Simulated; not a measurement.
# Be3N2 (P6_3/mmc):V_Be (site 1), thermodynamic levels from a 120-atom cell

Charge states of V_Be (site 1) in Be3N2 (P6_3/mmc), set against the band edges. Model: a cell of 120 host atoms with 1 Be taken out.

Calculated with an electronic-structure code; place-levels on PBEsol runs: charge-transition levels and formation energies with image-charge correction and potential alignment at the atomic sites.

## (1) The structure

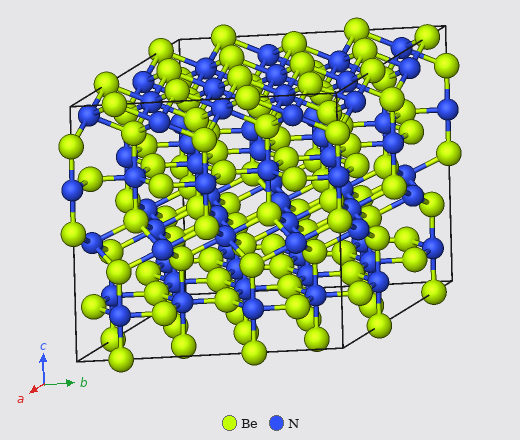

Start, viewed slightly off an axis; beryllium green, nitrogen blue. Some periodic images of atoms are drawn too.

The cell holds 119 atoms: 71 Be and 48 N. Its edges and angles: a = 9.829 Å, b = 9.829 Å, c = 9.710 Å, α = 90.0°, β = 90.0°, γ = 120.0°. It derives from Be3N2 (space group P6_3/mmc). Nearest the centre at fractional (0.500, 0.667, 0.578): N117 at 1.67 Å, N111 at 1.81 Å, N54 at 1.81 Å, N112 at 1.81 Å, Be100 at 2.23 Å, Be42 at 2.23 Å, Be99 at 2.23 Å, Be105 at 2.34 Å.

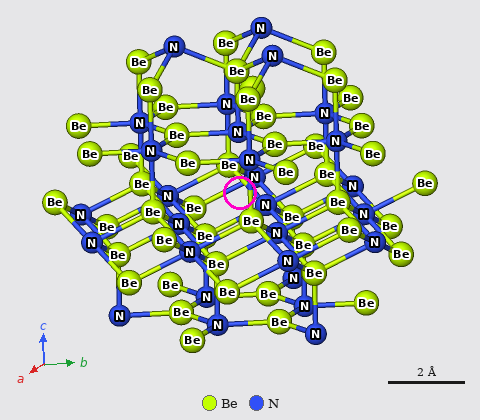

The atoms within 5 Å of the centre. A ring marks the centre wherever it is empty.

Known beforehand: the electronic dielectric constant, (4.54, 4.54, 5.47), and the static one, (11.71, 11.71, 32.82), from a response run on this crystal (DFPT, PBEsol) at that run's own cell.

The cell's shortest repeat is 9.7 Å.

## (2) What was run first

Levels follow from differences of total energies between charge states, each relaxed by itself.

Random displacements of about 0.05 Å break the site symmetry at the start, so that the relaxation can reach a distorted minimum if there is one. Forces are taken at one point at (¼, ¼, ¼). The cell holds 2 electrons more than the neutral one, with a uniform background that keeps it neutral on the whole.

The sampling was tested on the host first: at the k-points planned (1x1x1 shifted 0.25 0.25 0.25) its energy lies -0.001 eV an atom from the dense-mesh value, under the bound of 0.02 eV set for this test; that bounds the host's error, not the defect's.

One of the inputs; charge, spin and start change from state to state.

The input, qm2.relax/input.yaml:

```yaml
crystal:
  lattice:
    - [4.25594168, 2.45716908, 0.0]
    - [-4.25594168, 2.45716908, 0.0]
    - [0.0, 0.0, 9.71005664]
  atoms:
    - { symbol: Be, position: [0.0, 0.66666667, 0.07824696] }
    - { symbol: Be, position: [0.33333333, 0.33333333, 0.07824696] }
    - { symbol: Be, position: [0.66666667, 0.0, 0.07824696] }
    - { symbol: Be, position: [0.0, 0.33333333, 0.57824696] }
    - { symbol: Be, position: [0.33333333, 0.0, 0.57824696] }
    - { symbol: Be, position: [0.66666667, 0.66666667, 0.57824696] }
    - { symbol: Be, position: [0.0, 0.33333333, 0.92175304] }
    - { symbol: Be, position: [0.33333333, 0.0, 0.92175304] }
    - { symbol: Be, position: [0.66666667, 0.66666667, 0.92175304] }
    - { symbol: Be, position: [0.0, 0.66666667, 0.42175304] }
    - { symbol: Be, position: [0.33333333, 0.33333333, 0.42175304] }
    - { symbol: Be, position: [0.66666667, 0.0, 0.42175304] }
    - { symbol: Be, position: [0.0, 0.0, 0.25] }
    - { symbol: Be, position: [0.33333333, 0.66666667, 0.25] }
    - { symbol: Be, position: [0.66666667, 0.33333333, 0.25] }
    - { symbol: Be, position: [0.0, 0.0, 0.75] }
    - { symbol: Be, position: [0.33333333, 0.66666667, 0.75] }
    - { symbol: Be, position: [0.66666667, 0.33333333, 0.75] }
    - { symbol: "N", position: [0.0, 0.0, 0.0] }
    - { symbol: "N", position: [0.33333333, 0.66666667, 0.0] }
    - { symbol: "N", position: [0.66666667, 0.33333333, 0.0] }
    - { symbol: "N", position: [0.0, 0.0, 0.5] }
    - { symbol: "N", position: [0.33333333, 0.66666667, 0.5] }
    - { symbol: "N", position: [0.66666667, 0.33333333, 0.5] }
    - { symbol: "N", position: [0.0, 0.66666667, 0.25] }
    - { symbol: "N", position: [0.33333333, 0.33333333, 0.25] }
    - { symbol: "N", position: [0.66666667, 0.0, 0.25] }
    - { symbol: "N", position: [0.0, 0.33333333, 0.75] }
    - { symbol: "N", position: [0.33333333, 0.0, 0.75] }
    - { symbol: "N", position: [0.66666667, 0.66666667, 0.75] }
  supercell: [2, 2, 1]
  defects: [{ vacancy: 93 }]
total_charge: -2
basis:
  ecutwfc: 420
  xc_grid: 2
hamiltonian:
  xc: pbesol
kpoints:
  mp_grid: { grid: [1, 1, 1], shift: [0.25, 0.25, 0.25] }
scf:
  occupations: { method: fixed }
  max_iter: 60
output:
  forces: true
  charged_corrections:
    epsilon: [4.54, 4.54, 5.47]
    static_epsilon: [11.71, 11.71, 32.82]
relax:
  f_tol: 0.02
  max_steps: 80
  random_displacement: { amplitude: 0.05, seed: 6050 }
checkpoint:
  write: "../qm2.relax.run"
  compress: false
  write_wavefunctions: true
  write_every: 100000
```

The run is started by

```
$ dft run input.yaml --threads 4 --pin off --max-ram 7536MiB --backend cpu --events-out ev --progress --plain --runs-dir out
```

Defect states can disperse in a cell of this size, so the energy is taken again at a 2×2×2 shifted mesh, on the relaxed structure.

The run of this state that the levels use, under PBEsol:

The input, qm2.point/input.yaml:

```yaml
crystal:
  checkpoint: "../qm2.relax.run"
  host: checkpoint
total_charge: -2
basis:
  ecutwfc: 420
  xc_grid: 2
hamiltonian:
  xc: pbesol
kpoints:
  mp_grid: { grid: [2, 2, 2], shift: [0.5, 0.5, 0.5] }
scf:
  occupations: { method: fermi_dirac, width: 0.01 }
  max_iter: 60
output:
  forces: true
  eigenvalues: true
  charged_corrections:
    epsilon: [4.54, 4.54, 5.47]
    static_epsilon: [11.71, 11.71, 32.82]
    defect_position: [0.5, 0.666667, 0.578247]
  eigenstates: { localisation: true }
  populations: true
checkpoint:
  read: "../qm2.relax.run"
  write: "../qm2.point.run"
  compress: false
  write_wavefunctions: false
  write_every: 100000
```

Relaxations under PBEsol at one point at (¼, ¼, ¼); times on 4 threads of Arm Neoverse V1, shared host:

```csv
charge,moment (μB),occupations,outcome,steps,largest displacement against the far atoms (Å),time
−2,0,fixed,converged,5,0.25,78 s
−1,1,fixed,converged,10,0.39,5.5 min
0,0,fixed,not converged,-,-,49 s
0,0,fermi-dirac,converged,11,0.42,2.9 min
0,2,fixed,converged,14,0.48,8.1 min
+1,1,fixed,converged,13,0.50,9.5 min
+1,3,fixed,converged,19,0.49,10 min
```

Single points under PBEsol at a 2×2×2 shifted mesh; times on 4 threads of Arm Neoverse V1, shared host:

```csv
charge,moment (μB),occupations,outcome,time
−2,0,fermi-dirac,converged,2.3 min
−1,1,fermi-dirac,converged,4.5 min
0,0,fermi-dirac,converged,2.3 min
0,2,fermi-dirac,converged,5.2 min
+1,1,fermi-dirac,converged,5.5 min
+1,3,fermi-dirac,converged,5 min
```

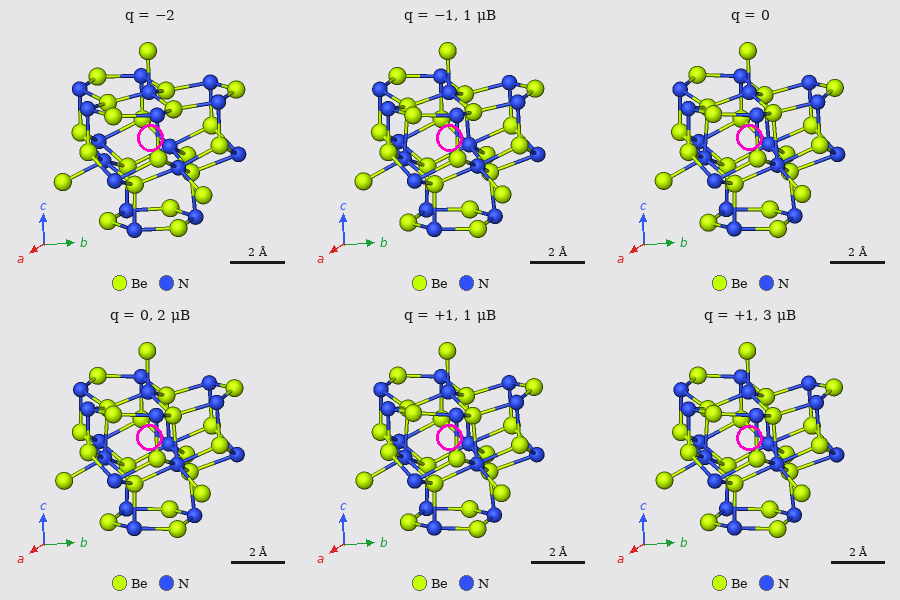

The structures near the centre after relaxation with PBEsol, by charge. A ring marks the centre wherever it is empty.

Distances (Å) from the ideal centre to the nearest atoms after relaxation with PBEsol:

```csv
charge,moment (μB),1.,2.,3.,4.,5.,6.
−2,0,N 1.77,N 1.91,N 1.92,N 1.93,Be 2.05,Be 2.05
−1,1,N 1.78,N 1.88,N 1.88,N 1.89,Be 2.02,Be 2.02
0,0,N 1.77,N 1.86,N 1.87,N 1.88,Be 1.99,Be 2.00
0,2,N 1.79,N 1.86,N 1.87,N 1.87,Be 1.95,Be 2.01
+1,1,N 1.79,N 1.86,N 1.86,N 1.86,Be 1.94,Be 1.99
+1,3,N 1.80,N 1.85,N 1.86,N 1.86,Be 1.95,Be 1.98
```

## (3) Levels against the band edges, PBEsol

A charged cell interacts with its images and the background, and its potential has another zero than the host's. place-levels removes the first by a point-charge model, screened by the static dielectric constant since the ions have relaxed around the charge, and the second by comparing potentials at atoms far from the defect.

The host is a run of the defect-free crystal in the same cutoffs, grids and k-points, so that basis and sampling errors cancel in part in the differences. Its band edges come from a run of the primitive cell that searches the zone for them. The host is run in a cell of 30 atoms on a matching mesh. Chemical potentials are energies per atom of Be (hcp), run with the same functional and cutoff.

The input, levels.point.yaml:

```yaml
host:
  run: host.point.run
  levels_from: { run: edges.point.run }
states: [qm2.point.run, qm1_M1.point.run, q0.point.run, q0_M2.point.run, qp1_M1.point.run, qp1_M3.point.run]
geometry_from:
  qm2.point.run: qm2.relax.run
  qm1_M1.point.run: qm1_M1.relax.run
  q0.point.run: q0.relax_smeared.run
  q0_M2.point.run: q0_M2.relax.run
  qp1_M1.point.run: qp1_M1.relax.run
  qp1_M3.point.run: qp1_M3.relax.run
  host.point.run: host.relax.run
chemical_potentials:
  Be:
    energy: -90.352386
    dataset: <sha256 of the dataset>
epsilon: [4.54, 4.54, 5.47]
static_epsilon: [11.71, 11.71, 32.82]
vertical:
  - { from: qm2.point.run, to: qm2.point_neutral.run }
  - { from: qm1_M1.point.run, to: qm1_M1.point_neutral.run }
  - { from: qp1_M1.point.run, to: qp1_M1.point_neutral.run }
  - { from: qp1_M3.point.run, to: qp1_M3.point_neutral.run }
```

The run is started by

```
$ dft place-levels levels.point.yaml -- --threads 4 --pin off --max-ram 7536MiB
```

Numbers of over 12 decimals in the logs are rounded to 6 here.

Log:

```text
[... repeated set-up lines and file paths are left out, and long positions are rounded to six places ...]
(+1/0) 0.005 eV beneath the valence edge (-0.228 eV without the band-filling correction), in the valence band; not on the lower envelope
(0/-1) 0.009 eV beneath the valence edge, in the valence band; not on the lower envelope
(-1/-2) 0.242 eV above the valence edge, 3.006 eV under the conduction edge
(+1/-1) 0.007 eV beneath the valence edge (-0.118 eV without the band-filling correction), in the valence band: charges between them are lowest nowhere
formation energy of charge +1: +4.936 eV with the Fermi level at the valence edge
formation energy of charge 0: +4.931 eV with the Fermi level at the valence edge
formation energy of charge -1: +4.922 eV with the Fermi level at the valence edge
formation energy of charge -2: +5.164 eV with the Fermi level at the valence edge
vertical -2 to 0: no energy, since no alignment is typed
  the change from vertical[0].from (qm2.point.run) to vertical[0].to (qm2.point_neutral.run): by its potential at epsilon [4.54, 4.54, 5.47] it stands at 0.500 0.667 0.701, with an rms radius of about 5.3 Å (3.0 3.0 3.2 Å across the planes of the cell's [...]
vertical -1 to 0: no energy, since no alignment is typed
  the change from vertical[1].from (qm1_M1.point.run) to vertical[1].to (qm1_M1.point_neutral.run): by its potential at epsilon [4.54, 4.54, 5.47] it stands at 0.471 0.638 0.602, with an rms radius of about 6.5 Å (3.8 3.9 3.6 Å across the planes of the cell's [...]
vertical +1 to 0: no energy, since no alignment is typed
  the change from vertical[2].from (qp1_M1.point.run) to vertical[2].to (qp1_M1.point_neutral.run): by its potential at epsilon [4.54, 4.54, 5.47] it stands at 0.500 0.667 0.672, with an rms radius of about 5.2 Å (2.8 2.8 3.3 Å across the planes of the cell's [...]
vertical +1 to 0: no energy, since no alignment is typed
  the change from vertical[3].from (qp1_M3.point.run) to vertical[3].to (qp1_M3.point_neutral.run): by its potential at epsilon [4.54, 4.54, 5.47] it stands at 0.499 0.668 0.271, with an rms radius of about 4.8 Å (2.6 2.6 3.2 Å across the planes of the cell's [...]
  edges by pbesol of host.levels_from (edges.point.run), its mesh sampled to repeats of 29.13 Å (the valence edge +0.143 eV and the conduction edge -0.627 eV from those of the host's own run), gap 3.247 eV; the host is sampled to repeats of 19.66 Å
  the defect's cells are sampled to repeats of 19.66 Å, like sampling
  charge +1: -24719.1066 eV with its correction of -0.119 eV, at epsilon [11.71, 11.71, 32.82], aligned at sites: -0.2432 eV, mean over 48 atomic sites at or beyond 4.86 Å from the defect at [0.5000, 0.6667, 0.5782], with +0.000000 for the charge's moments [...]
  states[4] (qp1_M1.point.run): levels filled in part (TS 0.006 eV): its energy is of no whole electron's
  charge 0: +0.000 eV for its dipole among its images, +0.000 omitted
  states[2] (q0.point.run): levels filled in part (TS 0.016 eV): its energy is of no whole electron's
  charge -1: -24703.4338 eV with its correction of +0.264 eV, at epsilon [11.71, 11.71, 32.82], aligned at sites: -0.1399 eV, mean over 48 atomic sites at or beyond 4.86 Å from the defect at [0.5000, 0.6667, 0.5782], with +0.000000 for the charge's moments [...]
  states[1] (qm1_M1.point.run): levels filled in part (TS 0.006 eV): its energy is of no whole electron's
  charge -2: -24695.2372 eV with its correction of +0.706 eV, at epsilon [11.71, 11.71, 32.82], aligned at sites: -0.1044 eV, mean over 48 atomic sites at or beyond 4.86 Å from the defect at [0.5000, 0.6667, 0.5782], with +0.000000 for the charge's moments [...]
  charge +1: states[5] (qp1_M3.point.run) stands 0.183 eV higher, with a moment of 3.00 μB against 1.00
  states[5] (qp1_M3.point.run): levels filled in part (TS 0.005 eV): its energy is of no whole electron's
  charge 0: states[3] (q0_M2.point.run) stands 0.033 eV higher, with a moment of 2.00 μB against 0.00
  of states[4] (qp1_M1.point.run): it parts from the run at its places by a charge that spreads by about 3.3 Å along one vector (1.7 Å or more is wide), by its potential at epsilon [4.54, 4.54, 5.47], taken for that of held ions (one typed too small widens [...]
  of states[2] (q0.point.run): its sublattices stand up to 0.0265 Å off the host's, which by the two runs' forces adds about +0.02 eV to its energy against the host's, and moves the band edges: relax the crystal first, and build the cells on it; [...]
  of states[1] (qm1_M1.point.run): how wide its charge is, is not read beside other atoms or cores, and a band state would take no correction. [...]
  of states[0] (qm2.point.run): it parts from the run at its places by a charge that spreads by about 3 Å along one vector (1.5 Å or more is wide), by its potential at epsilon [4.54, 4.54, 5.47], taken for that of held ions (one typed too small widens it), [...]
  of states[5] (qp1_M3.point.run): it parts from the run at its places by a charge that spreads by about 3.2 Å along one vector (1.7 Å or more is wide), by its potential at epsilon [4.54, 4.54, 5.47], taken for that of held ions (one typed too small widens [...]
  of states[3] (q0_M2.point.run): its displacements don't fall off away from the defect: farther atoms stand 0.034 Å off the host's places. [...]
  of vertical[0].from (qm2.point.run): it parts from the run at its places by a charge that spreads by about 3 Å along one vector (1.5 Å or more is wide), by its potential at epsilon [4.54, 4.54, 5.47], taken for that of held ions (one typed too small widens [...]
  vertical[0].to (qm2.point_neutral.run): levels filled in part (TS 0.014 eV): its energy is of no whole electron's
  vertical[1].from (qm1_M1.point.run): levels filled in part (TS 0.006 eV): its energy is of no whole electron's
  of vertical[1].from (qm1_M1.point.run): its displacements don't fall off away from the defect: farther atoms stand 0.031 Å off the host's places. [...]
  vertical[1].to (qm1_M1.point_neutral.run): levels filled in part (TS 0.014 eV): its energy is of no whole electron's
  of vertical[1].to (qm1_M1.point_neutral.run): its displacements don't fall off away from the defect: farther atoms stand 0.031 Å off the host's places. [...]
  vertical[2].from (qp1_M1.point.run): levels filled in part (TS 0.006 eV): its energy is of no whole electron's
  of vertical[2].from (qp1_M1.point.run): its displacements don't fall off away from the defect: farther atoms stand 0.041 Å off the host's places. [...]
  vertical[2].to (qp1_M1.point_neutral.run): levels filled in part (TS 0.011 eV): its energy is of no whole electron's
  of vertical[2].to (qp1_M1.point_neutral.run): its displacements don't fall off away from the defect: farther atoms stand 0.041 Å off the host's places. [...]
  vertical[3].from (qp1_M3.point.run): levels filled in part (TS 0.005 eV): its energy is of no whole electron's
  of vertical[3].from (qp1_M3.point.run): its displacements don't fall off away from the defect: farther atoms stand 0.037 Å off the host's places. [...]
  vertical[3].to (qp1_M3.point_neutral.run): levels filled in part (TS 0.011 eV): its energy is of no whole electron's
  of vertical[3].to (qp1_M3.point_neutral.run): its displacements don't fall off away from the defect: farther atoms stand 0.037 Å off the host's places. [...]
```

It took 0.97 s on 4 threads of Arm Neoverse V1, shared host.

Under PBEsol the gap is 3.25 eV, (+1/0) -0.01 (outside the gap) (with band filling), (0/−1) -0.01 (outside the gap), (−1/−2) 0.24 eV.

Levels between the charges placed, in eV above the valence top:

```csv
,gap (eV),(+1/0),(0/−1),(−1/−2)
PBEsol,3.25,-0.01,-0.01,0.24
```

Corrections by state:

```csv
charge,moment (μB),image terms and alignment (eV),band filling (eV),ε used,"over the lowest of its charge, as the program ranks them, band filling apart (eV)"
+1,1.0,-0.119,-0.223,"principal values (11.71, 11.71, 32.82)",0.000
0,0.0,0.000,-,-,0.000
−1,1.0,0.264,-,"principal values (11.71, 11.71, 32.82)",0.000
−2,0.0,0.706,-,"principal values (11.71, 11.71, 32.82)",0.000
+1,3.0,-0.121,-,"principal values (11.71, 11.71, 32.82)",0.183
0,2.0,0.000,-,-,0.033
```

The charged structures listed were also run neutral, and place-levels reads from each pair, by the potential or the spins, how wide the charge is by which they differ; that can be the carrier of either run.

```csv
charge,rms radius (Å),spread where it is widest against the cell (Å),wide from (Å),reading
+1,5.2,3.31,1.68,wide
−1,6.5,3.86,1.47,wide
−2,5.3,2.98,1.47,wide
```

The neutral runs of these pairs need not share the spin of the lowest neutral state, and very wide values only mean spread over the cell.

From the program's caveats on the states, each cut to its opening words:

- charge +1 (1 μB): it parts from the run at its places by a charge that spreads by about 3.3 Å along one vector (1.7 Å or more is wide), by its potential at epsilon [4.54, 4.54, [...]
- charge +1 (1 μB): a band-filling correction moves a carrier to the host's band edge, which changes its energy by -0.223 eV
- charge +1 (1 μB): the host's ions (past the first shell or, of a walk that freed a part, those that it held) aren't shown at rest: they stand up to 0.498 Å off their sites, 3.66 [...]
- charge +1 (1 μB): its sublattices stand up to 0.0358 Å off the host's, which by the two runs' forces adds about +0.02 eV to its energy against the host's, and moves the band [...]
- charge +1 (1 μB): its displacements don't fall off away from the defect: farther atoms stand 0.041 Å off the host's places
- charge +1 (1 μB), 0 (2 μB): its moments are held at its close (magnetization.spin_locking), by a field of 0.019 eV a Bohr magneton, and its energy and levels are of the state that this [...]
- charge 0: its sublattices stand up to 0.0265 Å off the host's, which by the two runs' forces adds about +0.02 eV to its energy against the host's, and moves the band [...]
- charge 0: its displacements don't fall off away from the defect: farther atoms stand 0.035 Å off the host's places
- charge −1 (1 μB): how wide its charge is, is not read beside other atoms or cores, and a band state would take no correction
- charge −1 (1 μB): its displacements don't fall off away from the defect: farther atoms stand 0.031 Å off the host's places
- charge −2: it parts from the run at its places by a charge that spreads by about 3 Å along one vector (1.5 Å or more is wide), by its potential at epsilon [4.54, 4.54, [...]
- charge +1 (3 μB): it parts from the run at its places by a charge that spreads by about 3.2 Å along one vector (1.7 Å or more is wide), by its potential at epsilon [4.54, 4.54, [...]
- charge +1 (3 μB): the host's ions (past the first shell or, of a walk that freed a part, those that it held) aren't shown at rest: they stand up to 0.490 Å off their sites, 3.70 [...]
- charge +1 (3 μB): the far atoms show a dipole or second moment of the defect's charge, for which the correction takes or leaves out 3.059 eV: further moments aren't read, and [...]

Chemical potentials of the elements' reference phases, run alike. Formation energy by charge state (elemental references; gap 3.25 eV):

```csv
charge,at valence top (eV),at conduction bottom (eV),correction included (eV)
+1,4.94,8.18,-0.34
0,4.93,4.93,0.00
−1,4.92,1.67,0.26
−2,5.16,-1.33,0.71
```

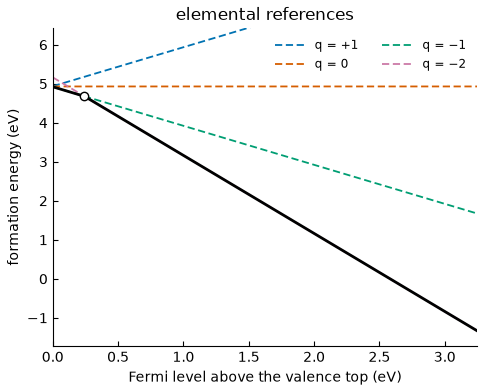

Formation energy against Fermi level; the thick line follows the lowest charge state and circles mark the transition levels.

The charge transition levels (eV, zero at the valence-band top of the host):

```csv
,conduction bottom,valence top
V_Be1,3.25,0.00
```

```csv
,level,energy (eV)
V_Be1,(+1/−1),-0.01
V_Be1,(−1/−2),0.24
```

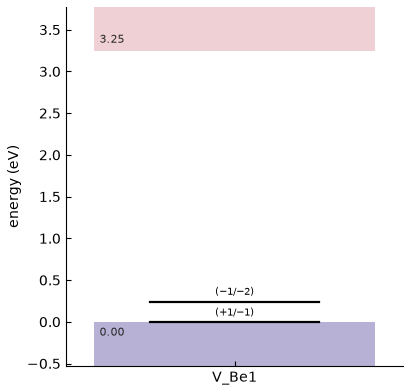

Charge transition levels. Shaded: valence and conduction bands.

(Continued in part 2 of 2.)

[Logs are printed without paths, hosts, clocks, repeated set-up lines and the standing remarks that a program may print on its own settings, such as how far it seeks lower states.]

[Hosts, paths, dates, database ids (printed as entryN), source tags and the programs' standing remarks are cut or masked in the printed files.]

[Where a table of states has a column of steps, it counts the stored structures, which are thinned; the runs took as many ionic steps or more.]

[A defect's name tells the site on which it was built; relaxed atoms can leave that site.]

[For some hosts the program warned that the k-mesh of the response run may be too coarse for force constants and the static dielectric constant; such warnings are not shown here.]
